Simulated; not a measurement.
# MoS₂: two normal modes frozen in, part 2 of 4

Aim: map the energy of MoS2 (R3m, No. 160; 3 atoms in the cell) over two coordinates, and find its wells, ridges and stiffness.

DFT PBEsol+D3(BJ), scalar-relativistic, plane waves, PAW. Earlier steps stand in the parts before.

## (4) Full relaxation

The input, input.yaml:

```yaml
crystal:
  lattice:
    - [1.5577429119, 0.8993632895, 5.7981903991]
    - [-1.5577429119, 0.8993632895, 5.7981903991]
    - [0.0, -1.798726579, 5.7981903991]
  atoms:
    - { symbol: Mo, position: [2.8341e-05, 2.8341e-05, 2.8341e-05] }
    - { symbol: S, position: [0.7563076284, 0.7563076284, 0.7563076284] }
    - { symbol: S, position: [0.5769640307, 0.5769640307, 0.5769640307] }
basis:
  ecutwfc: 420
kpoints:
  mp_grid: { grid: [12, 12, 12] }
hamiltonian:
  xc: pbesol
  pseudopotentials: { kind: paw, paw: { folder: soft_1 } }
  dispersion: d3bj
scf:
  occupations: { method: gaussian, width: 0.02 }
output:
  forces: true
  stress: true
  eigenvalues: true
  write_density: true
  write_potential: true
  elf: true
  volumetric_format: npy
relax:
  adjacent_minimum: "off"
  f_tol: 0.005
  max_steps: 80
  cell: { stress_tol: 0.05 }
```

Launch:

```sh
> dft run input.yaml --threads 1 --pin off --max-ram 2048MiB --backend cpu --events-out ev --progress --plain --runs-dir out
```

Log:

```text
Warning: <dir> the record states the generating functional pbe (its physics header spells it `PBE`), which answers neither for hamiltonian.xc's functional nor for the pbesol family's — results may be inconsistent (PPs are generated against a specific XC)
Warning: <dir> the record states the generating functional pbe (its physics header spells it `PBE`), which answers neither for hamiltonian.xc's functional nor for the pbesol family's — results may be inconsistent (PPs are generated against a specific XC)
Warning: RAYON_NUM_THREADS=1 ignored (pool sized by the plan → 1); use --threads N
basis.fft_grid_basis auto: the FFT boxes are laid along the combinations [[1, -1, 0], [0, 1, 0], [0, -1, 1]] of the cell's own vectors, 3.115, 6.071 and 3.115 Å long. The dense box has 24×45×24 points. Along the cell's own vectors, as sized, it would have 45×45×45, 3.52 times as many. Of the 6 symmetry operations that the crystal satisfies within crystal.symmetry.tolerance (time reversal apart; of a slab, those that keep its plane) the dense box along the cell's own vectors carries 6, and the one as laid loses 4 of those. basis.fft_grid_basis: typed keeps the cell's own vectors: state it where this run's energies or levels are differenced outside the engine with another run's, or held beside a run that keeps those vectors. Those combinations have planes normal to reciprocal vector 3, as the cell's own vectors have. Each planar average written beside output.write_density, output.write_potential has a row for each plane of the box: 24. The volumetric files lie along those combinations, not along the cell's own vectors: a cube or XSF file states them, and fields.json those of NumPy files.
Engine: dft, aarch64-unknown-linux-gnu
Pseudopotentials: kind: paw
Pseudopotential: Mo, paw, valence charge 14, recommended cutoff 420 eV (normal), <dir>
Pseudopotential: S, paw, valence charge 6, recommended cutoff 420 eV (normal), <dir>
Functional definition: PBEsol
  exchange = pbesol_x
  correlation = pbesol_c
Crystal: 3 atoms, lattice volume = 48.739 Å³
Basis set: ecut = 420 eV, 961 PW (Γ), FFT grids on a1−a2, a2, −a2+a3, exchange–correlation on 48×90×48 points (8 copies of the dense FFT grid, shifted against one another)
Bands: 17, of which v1, the nominal top of the filled ones, is band 13 counted from 1 (12 counted from 0)
Symmetry: 6 space group operations
Space group: R3m (ITA 160), of the structure as read, at distance tolerance 3.7e-5 Å
k-points: 189 of 1728 (time reversal used)
Non-local potential: Mo, projectors of the file, l = 0: 3, l = 1: 2, l = 2: 2, l = 3: 1
Non-local potential: S, projectors of the file, l = 0: 2, l = 1: 2, l = 2: 1
PAW form: soft (Blöchl's): semilocal exchange-correlation on the pseudo side does not see the compensation charge
PAW frozen core: Mo, regenerated for the run's functional, and the local potential with it (the file was generated under x = pbe(κ = 0.804, μ = 0.2195149727645171), c = pbe(β = 0.06672455060314922))
PAW frozen core: S, regenerated for the run's functional, and the local potential with it (the file was generated under x = pbe(κ = 0.804, μ = 0.2195149727645171), c = pbe(β = 0.06672455060314922))
PAW one-centre angular grid: Mo, 590 points (default); XC on 64 Gauss nodes
PAW one-centre angular grid: S, 110 points (default); XC on 64 Gauss nodes
Initial density: superposition of atomic densities (chi_scale 0.1, normalization cell, long waves kept (reshape's long-wave potential 0.05 eV rms))
Initial wavefunctions: pseudopotential atomic-orbital guess
Functional: x = pbesol(κ = 0.804, μ = 0.12345679012345678), c = pbesol(β = 0.046)
SCF iter   1: F=—  HF=-6672.169559 eV  |F-HF|=—  |Δ(HF+E_count)|=         —  Δρ=6.16e-2  dr2=2.34e0  ethr=3.10e-3  ⟨swp⟩=6.4  Hψ=19713  notcnv=0
preconditioner: auto → none  [insulator: Δε(μ)=0.397 eV  Ē_g=8.763 eV  σ=0.020 eV  W_gap=1.00  n_scr=16 (ndim 8)  ℏωp=22.6 eV  f_vac=0.000  D(μ)=0.00/eV (n_scr^D=0)  ε∞_Penn≈7.6]
SCF iter   2: F=—  HF=-6671.459316 eV  |F-HF|=—  |Δ(HF+E_count)|=   7.10e-1  Δρ=2.55e-2  dr2=5.38e-1  ethr=3.10e-3  ⟨swp⟩=3.1  Hψ=8291  notcnv=0
SCF iter   3: F=—  HF=-6671.380067 eV  |F-HF|=—  |Δ(HF+E_count)|=   7.92e-2  Δρ=1.37e-2  dr2=7.87e-2  ethr=2.07e-3  ⟨swp⟩=2.4  Hψ=4853  notcnv=0
SCF iter   4: F=—  HF=-6671.365939 eV  |F-HF|=—  |Δ(HF+E_count)|=   1.41e-2  Δρ=2.56e-3  dr2=4.27e-3  ethr=3.03e-4  ⟨swp⟩=2.4  Hψ=5256  notcnv=0
SCF iter   5: F=—  HF=-6671.365259 eV  |F-HF|=—  |Δ(HF+E_count)|=   6.80e-4  Δρ=3.23e-4  dr2=4.04e-5  ethr=1.64e-5  ⟨swp⟩=2.4  Hψ=5606  notcnv=0
SCF iter   6: F=—  HF=-6671.365272 eV  |F-HF|=—  |Δ(HF+E_count)|=   1.27e-5  Δρ=6.51e-5  dr2=1.81e-6  ethr=1.55e-7  ⟨swp⟩=2.4  Hψ=5583  notcnv=0
SCF iter   7: F=-6671.365272 eV  HF=-6671.365272 eV  |F-HF|=1.26e-8  |Δ(HF+E_count)|=   1.57e-7  Δρ=8.40e-6  dr2=2.81e-8  ethr=3.85e-10  ⟨swp⟩=10.7  Hψ=28547  notcnv=0
SCF 1 converged in 7 iterations: F = -6671.365272 eV  dr2 = 2.81e-8
relax step   1: F+E_penalty+E_count = -6671.36527162 eV  Δ(F+E_penalty+E_count) = +0.000e0 eV  max|allowed force component| = 7.321e-3 eV/Å  Δτ_max = 0.0000 Å  P = -0.072 GPa  Ω = 48.739 Å³  (7 SCF iters, dr2 threshold 1.00e-7 eV, accepted)
Crystal: 3 atoms, lattice volume = 48.596 Å³
Basis set: ecut = 420 eV, 955 PW (Γ), FFT grids on a1−a2, a2, −a2+a3, exchange–correlation on 48×90×48 points (8 copies of the dense FFT grid, shifted against one another)
Initial density: handed on by an earlier stage of this run
Initial wavefunctions: those handed on with the density
iter 1 solved again at ethr=3.08e-7 eV; its pass at ethr=3.10e-3 eV (dr2=8.00e-5 eV) is discarded
SCF iter   1: F=—  HF=-6671.365368 eV  |F-HF|=—  |Δ(HF+E_count)|=         —  Δρ=4.10e-4  dr2=6.37e-5  ethr=3.08e-7  ⟨swp⟩=3.1  Hψ=21653  notcnv=0
preconditioner: auto → none  [insulator: Δε(μ)=0.543 eV  Ē_g=8.411 eV  σ=0.020 eV  W_gap=1.00  n_scr=16 (ndim 8)  ℏωp=22.6 eV  f_vac=0.001  D(μ)=0.00/eV (n_scr^D=0)  ε∞_Penn≈8.2]
SCF iter   2: F=—  HF=-6671.365353 eV  |F-HF|=—  |Δ(HF+E_count)|=   1.51e-5  Δρ=1.81e-4  dr2=1.82e-5  ethr=2.45e-7  ⟨swp⟩=2.0  Hψ=4497  notcnv=0
SCF iter   3: F=—  HF=-6671.365351 eV  |F-HF|=—  |Δ(HF+E_count)|=   1.90e-6  Δρ=7.44e-5  dr2=2.14e-6  ethr=7.00e-8  ⟨swp⟩=2.3  Hψ=4670  notcnv=0
SCF iter   4: F=—  HF=-6671.365351 eV  |F-HF|=—  |Δ(HF+E_count)|=   2.55e-7  Δρ=1.12e-5  dr2=9.27e-8  ethr=8.22e-9  ⟨swp⟩=2.1  Hψ=4562  notcnv=0
iter 5 did not close the SCF: its close was put off for the readings that it lacked (scf_convergence_deferred on its scf_iter line)
SCF iter   5: F=-6671.365351 eV  HF=-6671.365351 eV  |F-HF|=4.13e-10  |Δ(HF+E_count)|=   9.68e-9  Δρ=1.91e-6  dr2=1.31e-9  ethr=3.57e-10  ⟨swp⟩=2.1  Hψ=4572  notcnv=0
SCF iter   6: F=-6671.365351 eV  HF=-6671.365351 eV  |F-HF|=7.28e-12  |Δ(HF+E_count)|=  2.82e-10  Δρ=4.46e-7  dr2=3.09e-11  ethr=5.03e-12  ⟨swp⟩=6.8  Hψ=20666  notcnv=0
SCF 2 converged in 6 iterations: F = -6671.365351 eV  dr2 = 3.09e-11
relax step   2: F+E_penalty+E_count = -6671.36535074 eV  Δ(F+E_penalty+E_count) = -7.912e-5 eV  max|allowed force component| = 8.624e-3 eV/Å  Δτ_max = 0.0044 Å  P = +0.017 GPa  Ω = 48.596 Å³  energy of the carried Pulay correction = +3.160e-5 eV  (6 SCF iters, dr2 threshold 7.39e-8 eV, accepted)
Crystal: 3 atoms, lattice volume = 48.649 Å³
iter 1 solved again at ethr=3.90e-8 eV; its pass at ethr=3.10e-3 eV (dr2=1.01e-5 eV) is discarded
SCF iter   1: F=—  HF=-6671.365351 eV  |F-HF|=—  |Δ(HF+E_count)|=         —  Δρ=1.35e-4  dr2=1.06e-5  ethr=3.90e-8  ⟨swp⟩=3.2  Hψ=20773  notcnv=0
preconditioner: auto → none  [insulator: Δε(μ)=0.549 eV  Ē_g=8.408 eV  σ=0.020 eV  W_gap=1.00  n_scr=16 (ndim 8)  ℏωp=22.6 eV  f_vac=0.001  D(μ)=0.00/eV (n_scr^D=0)  ε∞_Penn≈8.2]
SCF iter   2: F=—  HF=-6671.365348 eV  |F-HF|=—  |Δ(HF+E_count)|=   2.87e-6  Δρ=5.76e-5  dr2=1.81e-6  ethr=3.90e-8  ⟨swp⟩=2.0  Hψ=4537  notcnv=0
SCF iter   3: F=—  HF=-6671.365348 eV  |F-HF|=—  |Δ(HF+E_count)|=   6.27e-7  Δρ=3.01e-5  dr2=2.71e-7  ethr=6.98e-9  ⟨swp⟩=2.2  Hψ=4699  notcnv=0
SCF iter   4: F=—  HF=-6671.365348 eV  |F-HF|=—  |Δ(HF+E_count)|=   2.52e-8  Δρ=5.65e-6  dr2=1.77e-8  ethr=1.04e-9  ⟨swp⟩=2.4  Hψ=4867  notcnv=0
iter 5 did not close the SCF: its close was put off for the readings that it lacked (scf_convergence_deferred on its scf_iter line)
SCF iter   5: F=-6671.365348 eV  HF=-6671.365348 eV  |F-HF|=1.51e-10  |Δ(HF+E_count)|=   1.39e-9  Δρ=6.72e-7  dr2=2.73e-10  ethr=6.82e-11  ⟨swp⟩=2.5  Hψ=4514  notcnv=0
SCF iter   6: F=-6671.365348 eV  HF=-6671.365348 eV  |F-HF|=9.09e-13  |Δ(HF+E_count)|=  3.46e-11  Δρ=1.55e-7  dr2=4.54e-12  ethr=1.05e-12  ⟨swp⟩=6.0  Hψ=19097  notcnv=0
SCF 3 converged in 6 iterations: F = -6671.365348 eV  dr2 = 4.54e-12
relax step   3: F+E_penalty+E_count = -6671.36534771 eV  Δ(F+E_penalty+E_count) = +3.028e-6 eV  max|allowed force component| = 5.042e-3 eV/Å  Δτ_max = 0.0016 Å  P = -0.005 GPa  Ω = 48.649 Å³  energy of the carried Pulay correction = +1.983e-5 eV  (6 SCF iters, accepted)
Crystal: 3 atoms, lattice volume = 48.641 Å³
iter 1 solved again at ethr=5.47e-9 eV; its pass at ethr=3.10e-3 eV (dr2=1.42e-6 eV) is discarded
SCF iter   1: F=—  HF=-6671.365354 eV  |F-HF|=—  |Δ(HF+E_count)|=         —  Δρ=3.05e-5  dr2=1.69e-6  ethr=5.47e-9  ⟨swp⟩=3.0  Hψ=20760  notcnv=0
preconditioner: auto → none  [insulator: Δε(μ)=0.549 eV  Ē_g=8.409 eV  σ=0.020 eV  W_gap=1.00  n_scr=16 (ndim 8)  ℏωp=22.6 eV  f_vac=0.001  D(μ)=0.00/eV (n_scr^D=0)  ε∞_Penn≈8.2]
SCF iter   2: F=—  HF=-6671.365353 eV  |F-HF|=—  |Δ(HF+E_count)|=   1.15e-6  Δρ=1.32e-5  dr2=8.55e-8  ethr=5.47e-9  ⟨swp⟩=2.0  Hψ=4536  notcnv=0
SCF iter   3: F=—  HF=-6671.365353 eV  |F-HF|=—  |Δ(HF+E_count)|=   2.35e-8  Δρ=5.74e-6  dr2=1.70e-8  ethr=3.29e-10  ⟨swp⟩=2.3  Hψ=5206  notcnv=0
SCF iter   4: F=—  HF=-6671.365353 eV  |F-HF|=—  |Δ(HF+E_count)|=   1.67e-9  Δρ=2.34e-6  dr2=2.36e-9  ethr=6.54e-11  ⟨swp⟩=1.7  Hψ=3789  notcnv=0
iter 5 did not close the SCF: its close was put off for the readings that it lacked (scf_convergence_deferred on its scf_iter line)
SCF iter   5: F=-6671.365353 eV  HF=-6671.365353 eV  |F-HF|=3.46e-11  |Δ(HF+E_count)|=  2.01e-10  Δρ=4.68e-7  dr2=7.45e-11  ethr=9.06e-12  ⟨swp⟩=1.9  Hψ=4161  notcnv=0
SCF iter   6: F=-6671.365353 eV  HF=-6671.365353 eV  |F-HF|=1.82e-12  |Δ(HF+E_count)|=  7.28e-12  Δρ=5.66e-8  dr2=5.87e-13  ethr=1.00e-12  ⟨swp⟩=6.0  Hψ=16945  notcnv=0
SCF 4 converged in 6 iterations: F = -6671.365353 eV  dr2 = 5.87e-13
relax step   4: F+E_penalty+E_count = -6671.36535261 eV  Δ(F+E_penalty+E_count) = -4.894e-6 eV  max|allowed force component| = 2.684e-4 eV/Å  Δτ_max = 0.0002 Å  P = +0.002 GPa  Ω = 48.641 Å³  energy of the carried Pulay correction = +2.168e-5 eV  (6 SCF iters, accepted)
Initial wavefunctions: pseudopotential atomic-orbital guess (no wavefunctions were taken with the density)
iter 1 solved again at ethr=9.77e-7 eV; its pass at ethr=3.10e-3 eV (dr2=2.54e-4 eV) is discarded
SCF iter   1: F=—  HF=-6671.365329 eV  |F-HF|=—  |Δ(HF+E_count)|=         —  Δρ=5.58e-6  dr2=1.66e-8  ethr=9.77e-7  ⟨swp⟩=3.2  Hψ=28754  notcnv=0
eigensolver tolerance schedule: the retry pair's looser diagonalisation over-reported the residual by 15260.73 of it (diagonalisation noise at an unbounded share of the residual, at the tolerance the schedule requests for it); recorded, not acted on — ethr = c·dr2/N_el stays at c = 1.0e-1
SCF iter   2: F=—  HF=-6671.365328 eV  |F-HF|=—  |Δ(HF+E_count)|=   7.74e-8  Δρ=4.93e-6  dr2=2.33e-8  ethr=6.40e-11  ⟨swp⟩=4.3  Hψ=8427  notcnv=0
SCF iter   3: F=—  HF=-6671.365328 eV  |F-HF|=—  |Δ(HF+E_count)|=   5.54e-9  Δρ=2.71e-6  dr2=4.21e-9  ethr=6.40e-11  ⟨swp⟩=2.1  Hψ=4399  notcnv=0
SCF iter   4: F=—  HF=-6671.365328 eV  |F-HF|=—  |Δ(HF+E_count)|=  9.60e-10  Δρ=6.96e-7  dr2=2.36e-10  ethr=1.62e-11  ⟨swp⟩=2.0  Hψ=4516  notcnv=0
iter 5 did not close the SCF: its close was put off for the readings that it lacked (scf_convergence_deferred on its scf_iter line)
SCF iter   5: F=-6671.365328 eV  HF=-6671.365328 eV  |F-HF|=3.64e-12  |Δ(HF+E_count)|=  6.37e-11  Δρ=6.46e-8  dr2=5.29e-12  ethr=1.00e-12  ⟨swp⟩=2.7  Hψ=5585  notcnv=0
SCF iter   6: F=-6671.365328 eV  HF=-6671.365328 eV  |F-HF|=0.00e0  |Δ(HF+E_count)|=    0.00e0  Δρ=2.09e-8  dr2=3.41e-13  ethr=1.00e-12  ⟨swp⟩=6.0  Hψ=16980  notcnv=0
SCF 5 converged in 6 iterations: F = -6671.365328 eV  dr2 = 3.41e-13
relax step   5: F+E_penalty+E_count = -6671.36532848 eV  Δ(F+E_penalty+E_count) = +2.413e-5 eV  max|allowed force component| = 2.779e-4 eV/Å  Δτ_max = 0.0000 Å  P = +0.002 GPa  Ω = 48.641 Å³  stress off target by 2.28e-3 GPa  SCF on the basis re-selected at this cell (its energy is not comparable with the rows above)  (6 SCF iters)
basis re-selected at this cell: Δ(F+E_penalty+E_count) = +2.413e-5 eV, ΔP = -0.000 GPa vs the last step (what re-selecting the basis moved, of the pressure what is left beyond the Pulay correction that the steps carried, after the strain that the cell walked since its last selection, with what the two solves' SCF thresholds leave and, on support functions, any second-order correction that the steps lacked; it is no measure of the basis error at this ecutwfc). This SCF's stress stands 2.28e-3 GPa from its target on what of the cell is left free (relax.cell.stress_tol is 5.00e-2 GPa) and its largest allowed force component is 2.78e-4 eV/Å (relax.f_tol is 5.00e-3 eV/Å): within both
SCF converged after 6 iterations
Free energy (F): -6671.365328 eV
Harris-Foulkes:  -6671.365328 eV  (|F-HF|=0.00e0)
Internal energy: -6671.365328 eV  (E = F + TS)
E sigma→0 (E₀):  -6671.365328 eV
Fermi energy:    13.019973 eV
--- Per-component energies (eV) ---
  E_band       = -117.733295
  E_kinetic    = 637.284126
  E_local      = -1711.031341  (includes V_loc(G=0)·N_el)
  E_nonlocal   = 219.395969
  E_hartree    = 651.794697
  E_xc         = -353.118422
  E_vxc        = -386.916310  (∫ρ·V_xc dr)
  E_paw        = -4338.790273  (= ΣΔE_a)
  E_vpaw       = -180.055181  (= ΣTr[D̂ρ^β])
  E_aug_tail   = 0.000041  (compensation charges beyond the density's cutoff)
  E_ewald      = -1776.015775
  E_disp       = -1.217550  (pairwise vdW)
  E_core_change = 0.333199  (= ΣΔE_core)
  E_smearing   = -0.000000  (= −TS)
  E_closure    = 0.000000  (closes the sum)
  Σ components = -6671.365328   (vs F -6671.365328, Δ=0.00e0)
--- Forces (eV/Å), atoms counted from 1 ---
  atom   1  Mo     0.00000000     0.00000000     0.00008518
  atom   2  S     -0.00000000    -0.00000000     0.00019269
  atom   3  S      0.00000000     0.00000000    -0.00027790
  max |Σ_I F_I| component: 2.52e-8 eV/Å
--- Stress (GPa, compression-positive) ---
        0.002104       0.000000      -0.000000
        0.000000       0.002104       0.000000
       -0.000000       0.000000       0.002285
  P = ⅓ Tr σ = 0.0022 GPa (0.022 kbar)
--- Band table (eV; the first three rows and the last of 189) ---
  k-point 0: bands = ["-48.9162", "-23.1452", "-22.8446", "-22.8446", "-2.9410", "-0.8379", "4.9873", "9.1358", "9.1358", "10.2576", "10.2576", "11.0424", "11.8151", "14.5409", "14.5409", "15.0878", "15.0878"]
  k-point 1: bands = ["-48.9129", "-23.1387", "-22.8772", "-22.8519", "-2.8234", "-0.8085", "5.1252", "8.8895", "9.2572", "9.8987", "10.0720", "11.0478", "11.8589", "14.4896", "14.7075", "14.7164", "14.9900"]
  k-point 2: bands = ["-48.9036", "-23.1210", "-22.9655", "-22.8719", "-2.4866", "-0.7234", "5.4836", "8.3129", "9.1542", "9.5863", "9.6512", "11.0286", "11.5444", "13.9897", "14.6776", "14.7788", "15.1478"]
  k-point 188: bands = ["-48.9162", "-23.1455", "-22.8446", "-22.8446", "-2.3714", "-1.7538", "6.6440", "8.4339", "9.1000", "9.1000", "10.3274", "10.3274", "12.7462", "14.7162", "14.7162", "14.8258", "14.8258"]
--- Relaxed structure (4 steps of the walk, 4 accepted, 1 SCFs on fresh bases) ---
  F+E_penalty+E_count = -6671.36532848 eV   max|allowed force component| = 2.779e-4 eV/Å   (the final SCF, on the basis selected at the relaxed cell)
  cell:  # Å, volume = 48.6410 Å³
    - [1.5578594051028103, 0.8994305468956981, 5.785690758735353]
    - [-1.5578594051028103, 0.8994305468956981, 5.785690758735353]
    - [-2.5263781326959164e-33, -1.798861093791395, 5.785690758735353]
  atoms:
    - { symbol: Mo, position: [3.888407115480514e-5, 3.888407115480514e-5, 3.8884071154805134e-5] }
    - { symbol: S, position: [0.7564687526323597, 0.7564687526323597, 0.7564687526323597] }
    - { symbol: S, position: [0.5767923633964852, 0.5767923633964852, 0.5767923633964854] }
```

Run time: 2.8 min. Hardware: 1 thread of Arm Neoverse N1, shared host; peak memory 0.46 GiB.

The steps of the relaxation:

| step | E - E(step 1) (eV/cell) | largest force component (eV/Å) | pressure (GPa) | volume (Å³) |
| --- | --- | --- | --- | --- |
| 1 | 0.0000 | 0.0073 | -0.07 | 48.74 |
| 2 | -0.0001 | 0.0086 | 0.02 | 48.60 |
| 3 | -0.0001 | 0.0050 | -0.01 | 48.65 |
| 4 | -0.0001 | 0.0003 | 0.00 | 48.64 |
| 5 | -0.0001 | 0.0003 | 0.00 | 48.64 |

Step 1 is the start. Step 5 repeats the geometry before it on a plane-wave basis chosen anew for that cell, so its energy need not be comparable with the rows above.

Lengths and angles in the start's conventional setting:

|  | before | after | change |
| --- | --- | --- | --- |
| a (Å) | 3.115 | 3.116 | 0.0 % |
| b (Å) | 3.115 | 3.116 | 0.0 % |
| c (Å) | 17.395 | 17.357 | -0.2 % |
| volume (Å³/atom) | 16.25 | 16.21 | -0.2 % |
| shortest distance (Å) | 2.380 | 2.380 | 0.0 % |
| space group (0.01 Å) | R3m | R3m | same |

Forces and stress were held to the start's 6 operations: a distortion of lower symmetry was not tested.

Axes a, b and c in the maps are those of this run's conventional cell (a, b, c = 3.116, 3.116, 17.357 Å).

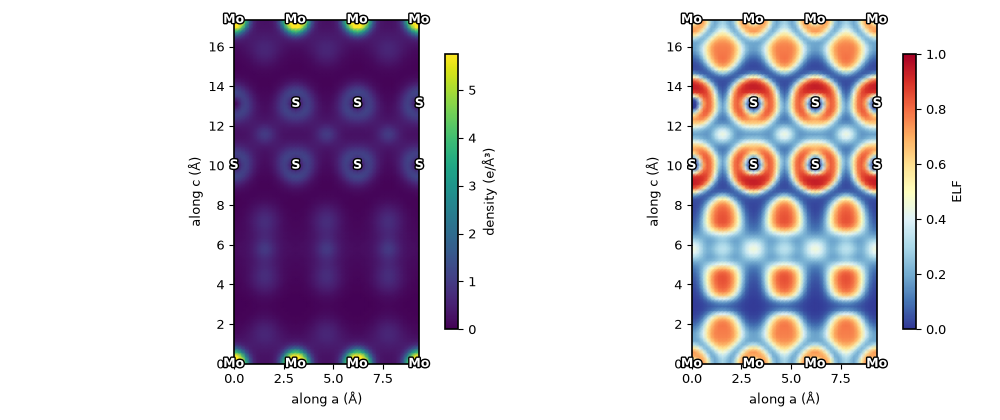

Density (left) and ELF (right) in a lattice plane of the grid's cell (edges 3.12 and 17.36 Å, at 0.000 of the third edge), which holds Mo and S. Only atoms in the plane are labelled; the density scale stops at 5.75 e/Å³. Both are smooth fields of the valence electrons: close to the nuclei they are not physical.

Outside the cores ELF peaks at 0.94 in the shell around S, 0.8 Å from S; 0.86 on the S–Mo line, 0.8 Å from S; 0.46 between the atoms, 1.8 Å from Mo.

(Part 2 of 4 ends here.)
